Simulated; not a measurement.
Single-point calculation of SiNH₄Te (charge +1)

The run: single-point calculation of SiNH₄Te, charge +1. Method and program: RKS B3LYP-D4/def2-TZVPP.

The geometry comes from this level: PBE0-D4/def2-TZVP.

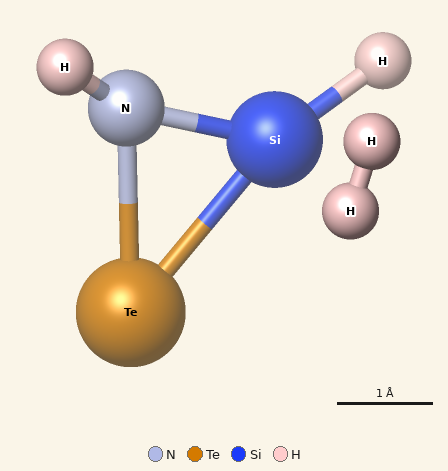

*The structure as given in the input (ball-and-stick view, seen at a tilt).*

Bond lengths as drawn: H–H 0.77 Å, H–N 1.01 Å, H–Si 1.47 Å, N–Si 1.63 Å, N–Te 2.20 Å and Si–Te 2.37 Å.

**Input**
```yaml
crystal:
  periodic: [false, false, false]
  atoms:
    - {symbol: N, position_ang: [-0.713529, 0.079138, -0.407798]}
    - {symbol: Te, position_ang: [-1.027174, -1.411045, 1.175848]}
    - {symbol: Si, position_ang: [0.781515, -0.329001, 0.092030]}
    - {symbol: H, position_ang: [1.159778, 0.760640, 1.750351]}
    - {symbol: H, position_ang: [-1.347080, 0.838477, -0.607230]}
    - {symbol: H, position_ang: [1.506361, 1.240327, 1.250425]}
    - {symbol: H, position_ang: [2.112312, -0.239396, -0.530897]}
basis:
  gaussian: {orbitals: def2-TZVPP}
total_charge: 1
hamiltonian: {xc: {name: B3LYP}, dispersion: d4}
```

Hardware: 2 threads of Arm Neoverse V2, 23 GiB of memory available, shared host.

Run as:
```bash
dft run in.yaml --threads 2 --pin off --events-out ev --progress --plain --max-ram 4352MiB
```

**Log**
```
Functional definition: B3LYP
  name "B3LYP"
  cite "Stephens, Devlin, Chabalowski & Frisch, J. Phys. Chem. 98, 11623 (1994) doi:10.1021/j100096a001"
  cite "Becke, Phys. Rev. A 38, 3098 (1988) doi:10.1103/PhysRevA.38.3098"
  cite "Lee, Yang & Parr, Phys. Rev. B 37, 785 (1988) doi:10.1103/PhysRevB.37.785"
  cite "Vosko, Wilk & Nusair, Can. J. Phys. 58, 1200 (1980) doi:10.1139/p80-159"
  parameter a0 = 0.2
  parameter ax = 0.72
  parameter ac = 0.81
  exchange = (1 - a0 - ax)*slater_x + ax*b88_x + a0*exact_x
  correlation = (1 - ac)*vwn_rpa_c + ac*lyp_c
1105 factors; their error is unknown
mean field evaluation 1: about -16698.2491 eV, gradient 1.1e2 eV
mean field evaluation 2: about -16579.3121 eV, gradient 1.9e2 eV
mean field evaluation 4: about -16719.9357 eV, gradient 2.0e1 eV
mean field evaluation 8: about -16720.6083 eV, gradient 1.3e-1 eV
mean field evaluation 16: about -16720.7107 eV, gradient 7.5e-4 eV
mean field -16720.71069700 eV, -614.4747844099 hartree, gradient 3.2e-5 eV, S^2 0.000000; 0 other end points of the search recorded, 0 dependent functions left out
reference -16720.71093303 eV, -614.4747930839 hartree; 24, 24 occupied and 155, 155 virtual orbitals, 1105 factors
Total energy: -16720.97929504 eV, -614.4846552059 hartree
```

**Key numbers**

```json
{"quantity": "outcome", "value": "converged"}
{"quantity": "total energy", "value": "−16720.9793 eV"}
{"quantity": "mean-field energy", "value": "−16720.7109 eV"}
{"quantity": "dispersion energy", "value": "−0.2684 eV"}
{"quantity": "SCF solution under orbital rotations", "value": "stable"}
{"quantity": "wall time", "value": "2.4 s (CPU time 4.5 s)"}
{"quantity": "peak memory", "value": "0.38 GiB"}
```
